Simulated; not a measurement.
# The hydrogen interstitial H_i (bond centre, by Br) in LiBr (Fm-3m) at charge +1

Wanted: the geometry of H_i (bond centre, by Br) at charge +1 in LiBr (Fm-3m), and the states that it brings. We take a cell of 64 host atoms with 1 H put in.

Main program and level: unnamed code; plane-wave PAW DFT, PBE; relaxation and single points of a defect supercell at fixed charge in a uniform background.

## (1) The starting structure

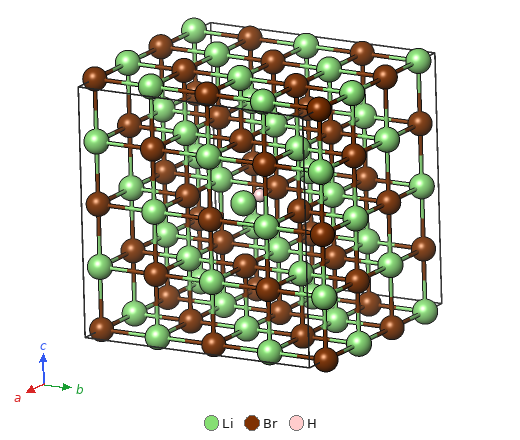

The starting structure, seen slightly off an axis (lithium green, bromine brown, hydrogen pink). Some periodic images of atoms are drawn too.

The cell holds 65 atoms: 32 Li, 32 Br and 1 H. Its edges and angles: a = 11.018 Å, b = 11.018 Å, c = 11.018 Å, α = 90.0°, β = 90.0°, γ = 90.0°. It derives from LiBr (space group Fm-3m). Nearest the centre at fractional (0.375, 0.500, 0.500): H65 at 0.00 Å, Br31 at 1.38 Å, Li57 at 1.38 Å, Li27 at 3.08 Å, Li28 at 3.08 Å, Li19 at 3.08 Å, Br61 at 3.08 Å, Br62 at 3.08 Å. The cell carries charge +1.

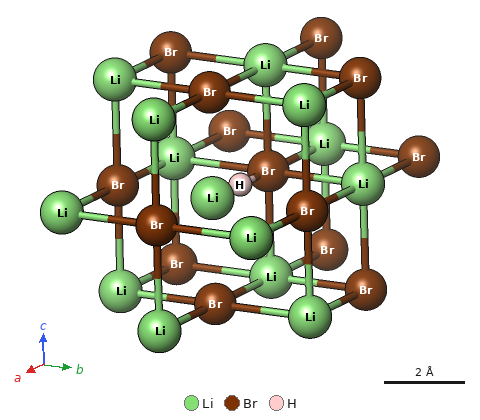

The atoms within 5 Å of the centre.

As a file:

```xyz
65
Lattice="11.0178 0.0000 0.0000 0.0000 11.0178 0.0000 0.0000 0.0000 11.0178" Properties=species:S:1:pos:R:3 pbc="T T T"
Li    0.0000    0.0000    0.0000
Li    0.0000    2.7544    2.7544
Li    2.7544    0.0000    2.7544
Li    2.7544    2.7544    0.0000
Br    0.0000    0.0000    2.7544
Br    0.0000    2.7544    0.0000
Br    2.7544    0.0000    0.0000
Br    2.7544    2.7544    2.7544
Li    0.0000    0.0000    5.5089
Li    0.0000    2.7544    8.2633
Li    2.7544    0.0000    8.2633
Li    2.7544    2.7544    5.5089
Br    0.0000    0.0000    8.2633
Br    0.0000    2.7544    5.5089
Br    2.7544    0.0000    5.5089
Br    2.7544    2.7544    8.2633
Li    0.0000    5.5089    0.0000
Li    0.0000    8.2633    2.7544
Li    2.7544    5.5089    2.7544
Li    2.7544    8.2633    0.0000
Br    0.0000    5.5089    2.7544
Br    0.0000    8.2633    0.0000
Br    2.7544    5.5089    0.0000
Br    2.7544    8.2633    2.7544
Li    0.0000    5.5089    5.5089
Li    0.0000    8.2633    8.2633
Li    2.7544    5.5089    8.2633
Li    2.7544    8.2633    5.5089
Br    0.0000    5.5089    8.2633
Br    0.0000    8.2633    5.5089
Br    2.7544    5.5089    5.5089
Br    2.7544    8.2633    8.2633
Li    5.5089    0.0000    0.0000
Li    5.5089    2.7544    2.7544
Li    8.2633    0.0000    2.7544
Li    8.2633    2.7544    0.0000
Br    5.5089    0.0000    2.7544
Br    5.5089    2.7544    0.0000
Br    8.2633    0.0000    0.0000
Br    8.2633    2.7544    2.7544
Li    5.5089    0.0000    5.5089
Li    5.5089    2.7544    8.2633
Li    8.2633    0.0000    8.2633
Li    8.2633    2.7544    5.5089
Br    5.5089    0.0000    8.2633
Br    5.5089    2.7544    5.5089
Br    8.2633    0.0000    5.5089
Br    8.2633    2.7544    8.2633
Li    5.5089    5.5089    0.0000
Li    5.5089    8.2633    2.7544
Li    8.2633    5.5089    2.7544
Li    8.2633    8.2633    0.0000
Br    5.5089    5.5089    2.7544
Br    5.5089    8.2633    0.0000
Br    8.2633    5.5089    0.0000
Br    8.2633    8.2633    2.7544
Li    5.5089    5.5089    5.5089
Li    5.5089    8.2633    8.2633
Li    8.2633    5.5089    8.2633
Li    8.2633    8.2633    5.5089
Br    5.5089    5.5089    8.2633
Br    5.5089    8.2633    5.5089
Br    8.2633    5.5089    5.5089
Br    8.2633    8.2633    8.2633
H     4.1317    5.5089    5.5089
```

Known beforehand: the electronic dielectric constant, 3.56, and the static one, 12.63, from a response run on this crystal (DFPT, PBEsol) at that run's own cell.

The cell's shortest repeat is 11.0 Å.

## (2) Geometry, PBE

Random displacements of about 0.05 Å break the site symmetry at the start, so that the relaxation can reach a distorted minimum if there is one. Forces are taken at the zone centre alone. The cell holds 1 electron fewer than the neutral one, with a uniform background that keeps it neutral on the whole.

The input, qp1.relax_smeared/input.yaml:

```yaml
crystal:
  lattice:
    - [5.50888044, 0.0, 0.0]
    - [0.0, 5.50888044, 0.0]
    - [0.0, 0.0, 5.50888044]
  atoms:
    - { symbol: Li, position: [0.0, 0.0, 0.0] }
    - { symbol: Li, position: [0.0, 0.5, 0.5] }
    - { symbol: Li, position: [0.5, 0.0, 0.5] }
    - { symbol: Li, position: [0.5, 0.5, 0.0] }
    - { symbol: Br, position: [0.0, 0.0, 0.5] }
    - { symbol: Br, position: [0.0, 0.5, 0.0] }
    - { symbol: Br, position: [0.5, 0.0, 0.0] }
    - { symbol: Br, position: [0.5, 0.5, 0.5] }
  supercell: [2, 2, 2]
  defects: [{ interstitial: { symbol: H, position: [0.375, 0.5, 0.5] } }]
total_charge: 1
basis:
  ecutwfc: 420
  xc_grid: 2
hamiltonian:
  xc: pbe
kpoints:
  mp_grid: { grid: [1, 1, 1] }
scf:
  occupations: { method: fermi_dirac, width: 0.01 }
  max_iter: 100
output:
  forces: true
  charged_corrections: { epsilon: 3.56, static_epsilon: 12.63 }
relax:
  f_tol: 0.01
  max_steps: 80
  random_displacement: { amplitude: 0.05, seed: 7 }
checkpoint:
  write: "../qp1.relax_smeared.run"
  compress: false
  write_wavefunctions: true
  write_every: 100000
```

Run with:

```bash
> dft run input.yaml --threads 4 --pin off --max-ram 7536MiB --backend cpu --events-out ev --progress --plain --runs-dir out
```

Numbers of over 12 decimals in the logs are rounded to 6 here.

Output:

```text
[... repeated set-up lines and file paths are left out, and long positions are rounded to six places ...]
Engine: dft, x86_64-unknown-linux-gnu
Pseudopotentials: kind: paw
Pseudopotential: Li, paw, valence charge 3, recommended cutoff 420 eV (normal), Li.paw
Pseudopotential: Br, paw, valence charge 7, recommended cutoff 420 eV (normal), Br.paw
Pseudopotential: H, paw, valence charge 1, recommended cutoff 420 eV (normal), H.paw
Functional definition: PBE
  parameter kappa = 0.804
  parameter beta = 0.066725
  exchange = pbe_x(kappa = kappa, mu = beta*pi^2/3)
  correlation = pbe_c(beta = beta)
Crystal: 65 atoms, lattice volume = 1337.458 Å³
Basis set: ecut = 420 eV, 26001 PW (Γ), exchange–correlation on 150×150×150 points (8 copies of the dense FFT grid, shifted against one another)
Bands: 225, of which v1, the nominal top of the filled ones, is band 160 counted from 1 (159 counted from 0)
Symmetry: 1 space group operations
k-points: 1
Non-local potential: Li, projectors of the file, l = 0: 3, l = 1: 2, l = 2: 1
Non-local potential: Br, projectors of the file, l = 0: 2, l = 1: 2, l = 2: 2
Non-local potential: H, projectors of the file, l = 0: 2, l = 1: 1
PAW form: soft (Blöchl's): semilocal exchange-correlation on the pseudo side does not see the compensation charge
PAW one-centre angular grid: Li, 110 points (default); XC on 64 Gauss nodes
PAW one-centre angular grid: Br, 110 points (default); XC on 64 Gauss nodes
PAW one-centre angular grid: H, 110 points (default); XC on 64 Gauss nodes
Initial density: superposition of atomic densities (neutral atoms scaled as one to the charged cell's electrons: chi_scale 0, normalization atom), corrected by the library's trained network
Initial wavefunctions: pseudopotential atomic-orbital guess
Functional: x = pbe(κ = 0.804, μ = 0.219515), c = pbe(β = 0.066725)
SCF iter   1: F=—  HF=-95726.694460 eV  |F-HF|=—  |Δ(HF+E_count)|=         —  Δρ=3.29e-3  dr2=4.55e-1  ethr=1.77e-3  ⟨swp⟩=8.0  Hψ=1081  notcnv=0  defer=53
preconditioner: auto → Resta (q_TF=auto, 2.150 Å⁻¹)  ε∞=2.9  [insulator: Δε(μ)=3.106 eV  Ē_g=11.925 eV  σ=0.010 eV  W_gap=1.00  n_scr=250 (ndim 8)  ℏωp=16.2 eV  f_vac=0.000  D(μ)=0.00/eV (n_scr^D=0)  ε∞_Penn≈2.9]
SCF iter   2: F=—  HF=-95726.562030 eV  |F-HF|=—  |Δ(HF+E_count)|=   1.32e-1  Δρ=1.63e-3  dr2=9.57e-2  ethr=1.42e-4  ⟨swp⟩=3.0  Hψ=399  notcnv=0  defer=59
SCF iter   3: F=—  HF=-95726.526243 eV  |F-HF|=—  |Δ(HF+E_count)|=   3.58e-2  Δρ=4.76e-4  dr2=5.50e-3  ethr=2.99e-5  ⟨swp⟩=4.0  Hψ=435  notcnv=0  defer=59
SCF iter   4: F=—  HF=-95726.525536 eV  |F-HF|=—  |Δ(HF+E_count)|=   7.07e-4  Δρ=1.13e-4  dr2=2.93e-4  ethr=1.72e-6  ⟨swp⟩=4.0  Hψ=434  notcnv=0  defer=59
SCF iter   5: F=—  HF=-95726.524278 eV  |F-HF|=—  |Δ(HF+E_count)|=   1.26e-3  Δρ=2.99e-5  dr2=1.59e-5  ethr=9.14e-8  ⟨swp⟩=2.0  Hψ=391  notcnv=0  defer=59
SCF iter   6: F=-95726.524285 eV  HF=-95726.524285 eV  |F-HF|=4.44e-7  |Δ(HF+E_count)|=   6.92e-6  Δρ=7.07e-6  dr2=8.17e-7  ethr=7.81e-10  ⟨swp⟩=6.0  Hψ=681  notcnv=0
SCF 1 converged in 6 iterations: F = -95726.524285 eV  dr2 = 8.17e-7
  greatest PAW one-centre occupation: 1.000 electrons in one spin orbital (limit 2), on the Li atom at site 41 (counted from 0), in its partial waves of l = 0
relax step   1: F+E_penalty+E_count = -95726.52428537 eV  Δ(F+E_penalty+E_count) = +0.000e0 eV  max|allowed force component| = 3.310e0 eV/Å  Δτ_max = 0.0000 Å  (6 SCF iters, dr2 threshold 2.50e-6 eV, accepted)
[... the SCF cycles and remarks between the steps are left out from here to the last step ...]
relax step   2: F+E_penalty+E_count = -95727.57941661 eV  Δ(F+E_penalty+E_count) = -1.055e0 eV  max|allowed force component| = 1.924e0 eV/Å  Δτ_max = 0.1901 Å  (4 SCF iters, dr2 threshold 1.00e-4 eV, accepted)
relax step   3: F+E_penalty+E_count = -95728.01200465 eV  Δ(F+E_penalty+E_count) = -4.326e-1 eV  max|allowed force component| = 6.503e-1 eV/Å  Δτ_max = 0.1954 Å  (4 SCF iters, dr2 threshold 1.00e-4 eV, accepted)
relax step   4: F+E_penalty+E_count = -95728.13587894 eV  Δ(F+E_penalty+E_count) = -1.239e-1 eV  max|allowed force component| = 5.169e-1 eV/Å  Δτ_max = 0.2000 Å  (4 SCF iters, dr2 threshold 4.83e-5 eV, accepted)
relax step   5: F+E_penalty+E_count = -95728.21974062 eV  Δ(F+E_penalty+E_count) = -8.386e-2 eV  max|allowed force component| = 7.137e-1 eV/Å  Δτ_max = 0.1952 Å  (4 SCF iters, dr2 threshold 3.05e-5 eV, accepted)
relax step   6: F+E_penalty+E_count = -95728.30249466 eV  Δ(F+E_penalty+E_count) = -8.275e-2 eV  max|allowed force component| = 5.177e-1 eV/Å  Δτ_max = 0.1929 Å  (4 SCF iters, dr2 threshold 1.00e-4 eV, accepted)
relax step   7: F+E_penalty+E_count = -95728.37303459 eV  Δ(F+E_penalty+E_count) = -7.054e-2 eV  max|allowed force component| = 3.001e-1 eV/Å  Δτ_max = 0.1966 Å  (4 SCF iters, dr2 threshold 1.00e-4 eV, accepted)
relax step   8: F+E_penalty+E_count = -95728.44023378 eV  Δ(F+E_penalty+E_count) = -6.720e-2 eV  max|allowed force component| = 1.953e-1 eV/Å  Δτ_max = 0.1921 Å  (4 SCF iters, dr2 threshold 3.03e-5 eV, accepted)
relax step   9: F+E_penalty+E_count = -95728.50855549 eV  Δ(F+E_penalty+E_count) = -6.832e-2 eV  max|allowed force component| = 1.890e-1 eV/Å  Δτ_max = 0.2000 Å  (5 SCF iters, dr2 threshold 1.28e-5 eV, accepted)
relax step  10: F+E_penalty+E_count = -95728.56410295 eV  Δ(F+E_penalty+E_count) = -5.555e-2 eV  max|allowed force component| = 1.313e-1 eV/Å  Δτ_max = 0.1950 Å  (5 SCF iters, dr2 threshold 1.51e-5 eV, accepted)
relax step  11: F+E_penalty+E_count = -95728.58909952 eV  Δ(F+E_penalty+E_count) = -2.500e-2 eV  max|allowed force component| = 7.392e-2 eV/Å  Δτ_max = 0.2000 Å  (5 SCF iters, dr2 threshold 8.31e-6 eV, accepted)
relax step  12: F+E_penalty+E_count = -95728.59153557 eV  Δ(F+E_penalty+E_count) = -2.436e-3 eV  max|allowed force component| = 1.843e-2 eV/Å  Δτ_max = 0.0521 Å  (5 SCF iters, dr2 threshold 1.73e-6 eV, accepted)
SCF iter   1: F=—  HF=-95728.592668 eV  |F-HF|=—  |Δ(HF+E_count)|=         —  Δρ=2.58e-4  dr2=7.37e-4  ethr=3.60e-6  ⟨swp⟩=6.0  Hψ=702  notcnv=0  defer=56
SCF iter   2: F=—  HF=-95728.592608 eV  |F-HF|=—  |Δ(HF+E_count)|=   6.03e-5  Δρ=1.36e-4  dr2=1.77e-4  ethr=2.30e-7  ⟨swp⟩=1.0  Hψ=259  notcnv=0  defer=56
SCF iter   3: F=—  HF=-95728.592597 eV  |F-HF|=—  |Δ(HF+E_count)|=   1.07e-5  Δρ=1.78e-5  dr2=5.56e-6  ethr=5.53e-8  ⟨swp⟩=2.0  Hψ=312  notcnv=0  defer=56
SCF iter   4: F=—  HF=-95728.591882 eV  |F-HF|=—  |Δ(HF+E_count)|=   7.15e-4  Δρ=1.01e-5  dr2=2.20e-6  ethr=1.74e-9  ⟨swp⟩=3.0  Hψ=339  notcnv=0  defer=56
SCF iter   5: F=—  HF=-95728.591884 eV  |F-HF|=—  |Δ(HF+E_count)|=   1.35e-6  Δρ=4.39e-6  dr2=3.14e-7  ethr=6.86e-10  ⟨swp⟩=2.0  Hψ=264  notcnv=0  defer=56
SCF iter   6: F=-95728.591884 eV  HF=-95728.591884 eV  |F-HF|=6.78e-9  |Δ(HF+E_count)|=   3.60e-7  Δρ=7.27e-7  dr2=1.79e-8  ethr=3.13e-11  ⟨swp⟩=4.0  Hψ=676  notcnv=0
SCF 13 converged in 6 iterations: F = -95728.591884 eV  dr2 = 1.79e-8
relax step  13: F+E_penalty+E_count = -95728.59188408 eV  Δ(F+E_penalty+E_count) = -3.485e-4 eV  max|allowed force component| = 1.343e-3 eV/Å  Δτ_max = 0.0145 Å  (6 SCF iters, accepted)
NSCF: frozen V_eff on 1 k-points
the band table was solved once a step of the walk had ended and its energy, with any forces and stress, was formed, with the checks that follow a solve (1183 applications of the Hamiltonian). They found nothing against the state; [...]
SCF converged after 6 iterations
Free energy (F): -95728.591884 eV
Harris-Foulkes:  -95728.591884 eV  (|F-HF|=6.78e-9)
Internal energy: -95728.591884 eV  (E = F + TS)
E sigma→0 (E₀):  -95728.591884 eV
Fermi energy:    4.293445 eV
--- Per-component energies (eV) ---
  E_band       = -3279.681140
  E_kinetic    = 4986.129834
  E_local      = -10054.369509  (includes V_loc(G=0)·N_el)
  E_nonlocal   = 1187.380546
  E_hartree    = 2584.016870
  E_xc         = -8831.507477
  E_vxc        = -3787.749982  (∫ρ·V_xc dr)
  E_paw        = -72564.162664  (= ΣΔE_a)
  E_vpaw       = -779.104882  (= ΣTr[D̂ρ^β])
  E_aug_tail   = -0.000637  (compensation charges beyond the density's cutoff)
  E_ewald      = -13036.078847
  E_smearing   = -0.000000  (= −TS)
  E_closure    = 0.000000  (closes the sum)
  E_deformation_potential = 10.544960  (in the stress; not in F)
  Σ components = -95728.591884   (vs F -95728.591884, Δ=0.00e0)
--- Forces (eV/Å), atoms counted from 1 ---
  atom   1  Li    -0.00019300    -0.00024785    -0.00004666
  atom   2  Li     0.00000443    -0.00020115    -0.00043457
  [... 9 atoms left out ...]
  atom  12  Li    -0.00091222    -0.00018297     0.00049971
  [... 6 atoms left out ...]
  atom  19  Li     0.00016715    -0.00015167     0.00005422
  [... 7 atoms left out ...]
  atom  27  Li     0.00017596    -0.00027201    -0.00058656
  [... 3 atoms left out ...]
  atom  31  Br     0.00024532    -0.00018482    -0.00009267
  [... 14 atoms left out ...]
  atom  46  Br     0.00060444    -0.00058480    -0.00007614
  [... 6 atoms left out ...]
  atom  53  Br     0.00004953     0.00006699     0.00073535
  [... 3 atoms left out ...]
  atom  57  Li     0.00002079     0.00077618     0.00085568
  [... 3 atoms left out ...]
  atom  61  Br     0.00014338     0.00015878    -0.00063663
  atom  62  Br    -0.00013470    -0.00013174    -0.00010808
  [... 2 atoms left out ...]
  atom  65  H      0.00134174    -0.00124926    -0.00024145
  max |Σ_I F_I| component: 7.16e-5 eV/Å
--- Charged-cell corrections in eV (Makov–Payne, q = +1.000 e, ε = 12.630) ---
  F (periodic)     = -95728.591884  (uncorrected; the corrections below are reported, never added to it)
  E_corr1          = +0.146801  (monopole, q²α_M/2εL)
  F Makov-Payne    = -95728.445083  (F + E_corr1; no measured alignment; for a localised charge, not one spread in a band: unchecked)
  no potential alignment in this run, which stands beside a crystal: run the host's input off dft write-host-input, and read the two finished runs by dft place-levels (neither reads a slab, a wire or a sheet, whose cell leaves a vacuum)
--- Band table (eV) ---
  k-point 0: bands = ["-42.4672", "-42.4672", "-42.4253", "-42.4252", [... 217 left out ...] "10.7428", "10.7904", "10.7962", "10.8145"]
--- Relaxed structure (13 steps of the walk, 13 accepted, 0 SCFs on fresh bases) ---
  F+E_penalty+E_count = -95728.59188408 eV   max|allowed force component| = 1.343e-3 eV/Å
  atoms:
    - { symbol: Li, position: [-0.001200, -0.000147, -3.554696695789576e-5] }
    - { symbol: Li, position: [-0.001033, 0.250586, 0.245627] }
    [... 9 atoms left out ...]
    - { symbol: Li, position: [0.224985, 0.225655, 0.499709] }
    [... 6 atoms left out ...]
    - { symbol: Li, position: [0.251025, 0.500698, 0.238031] }
    [... 7 atoms left out ...]
    - { symbol: Li, position: [0.251023, 0.500722, 0.761920] }
    [... 3 atoms left out ...]
    - { symbol: Br, position: [0.264968, 0.486759, 0.499968] }
    [... 14 atoms left out ...]
    - { symbol: Br, position: [0.485094, 0.266638, 0.499969] }
    [... 6 atoms left out ...]
    - { symbol: Br, position: [0.501617, 0.502709, 0.250172] }
    [... 3 atoms left out ...]
    - { symbol: Li, position: [0.526085, 0.526756, 0.499538] }
    [... 3 atoms left out ...]
    - { symbol: Br, position: [0.501605, 0.502707, 0.749703] }
    - { symbol: Br, position: [0.500127, 0.753304, 0.499957] }
    [... 2 atoms left out ...]
    - { symbol: H, position: [0.374901, 0.376827, 0.500028] }
```

Run time: 31 s. Hardware: 4 threads of Intel Xeon 6975P-C (Granite Rapids), shared host; peak memory 1.3 GiB.

Step by step:

```
step  energy less that of the first step (eV)  largest force component (eV/Å)
   1                                   0.0000                          3.3098
   2                                  -1.0551                          1.9240
   3                                  -1.4877                          0.6503
   4                                  -1.6116                          0.5169
   5                                  -1.6955                          0.7137
   6                                  -1.7782                          0.5177
   7                                  -1.8487                          0.3001
   8                                  -1.9159                          0.1953
   9                                  -1.9843                          0.1890
  10                                  -2.0398                          0.1313
  11                                  -2.0648                          0.0739
  12                                  -2.0673                          0.0184
  13                                  -2.0676                          0.0013
```

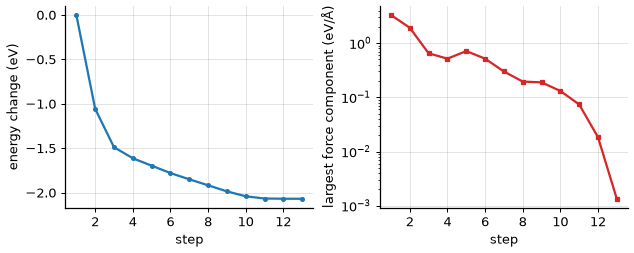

Energy and largest force along the relaxation.

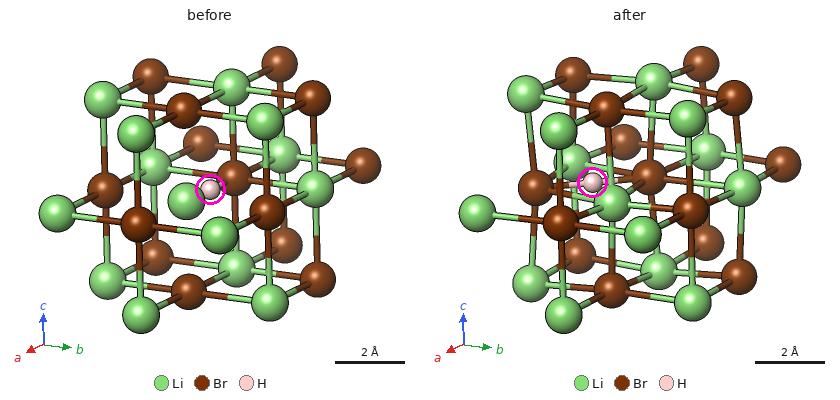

Before and after: the atoms that start within 5 Å of the centre. H65, which moves most, is ringed if it is among them.

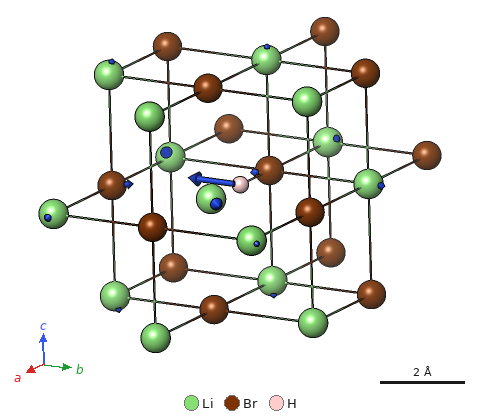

Displacements in the relaxation from the typed sites near the centre, scaled, the mean shift taken out; the longest in the cell stands for 1.35 Å.

The atoms that moved most (Å, from the sites as typed, ahead of the random displacement, the mean shift of all atoms taken out):

```
atom      dx      dy      dz  length
 H65  -0.005  -1.351   0.001   1.351
Li57   0.284   0.301  -0.004   0.413
Li12  -0.279  -0.262  -0.003   0.383
Br46  -0.168   0.189   0.000   0.253
Br31   0.161  -0.140   0.000   0.213
Li28   0.003   0.185   0.000   0.185
Li44   0.166   0.023   0.000   0.168
Li25  -0.163   0.018   0.000   0.164
```

The largest force component ends at 0.0013 eV/Å, within the tolerance of 0.01 eV/Å. The energy fell by 2.07 eV, counted from the randomly displaced start.

Neighbours of H65 at the end:

```
atom  distance (Å)
Br31         1.713
Br46         1.717
Li12         2.346
Li57         2.346
Br61         3.382
Br16         3.382
 Br8         3.384
Br53         3.384
```

Among the atoms that came to bonding distance: Br46–H65 1.72 Å (from 3.08).

(Continued in part 2 of 2.)

[Logs are printed without paths, hosts, clocks, repeated set-up lines and the standing remarks that a program may print on its own settings, such as how far it seeks lower states.]

[Hosts, paths, dates, database ids (printed as entryN), source tags and the programs' standing remarks are cut or masked in the printed files.]

[A defect's name tells the site on which it was built; relaxed atoms can leave that site.]

[For some hosts the program warned that the k-mesh of the response run may be too coarse for force constants and the static dielectric constant; such warnings are not shown here.]
